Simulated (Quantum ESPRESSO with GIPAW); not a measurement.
# RbAlF₄: which site gives which ¹⁹F line

RbAlF₄ in the tetragonal space group P4/mmm. GIPAW with PBEsol, as programmed for Quantum ESPRESSO, gave the shielding tensors, after the atoms had been relaxed in the given cell. Shifts (zero: CFCl₃) follow from the shieldings by a line fitted to 14 measured values of other solids, which scatter about it by 7.1 ppm. The spectrum is drawn from the tensors for spinning at 60 kHz in 11.7 T, with lines 2.0 ppm wide; couplings between nuclei are left out.

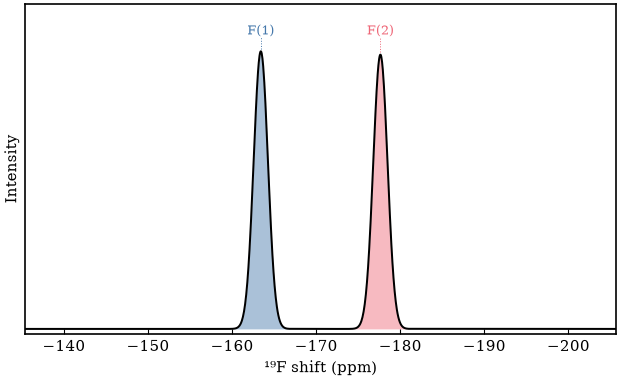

| site | neighbours | atoms in the computed cell | shift (ppm) |
| --- | --- | --- | --- |
| F(1) | one Al and four Rb at 1.77 to 2.93 Å | 2 | −163.4 |
| F(2) | two Al at 1.83 Å | 2 | −177.6 |

The areas stand as 1 : 1, as the numbers of atoms on the sites do. The scale runs to the left, so the line farthest to the right belongs to the most shielded site, F(2).

Measured cost of this study's runs, whether or not they are used above (PBEsol, RbAlF4, 6 atoms, k-mesh 5×5×3, cutoff 55 Ry), all on 4 MPI ranks of Arm Neoverse V1, shared host:

| program | run | wall time |
| --- | --- | --- |
| Quantum ESPRESSO's pw.x | SCF | 15 s |
| Quantum ESPRESSO's gipaw.x | NMR shieldings | 2 min |

Each time is that of one step. Some steps read the files of earlier runs, which need not all be listed here.

[This study's Quantum ESPRESSO runs used a patched development version (8.0dev).]
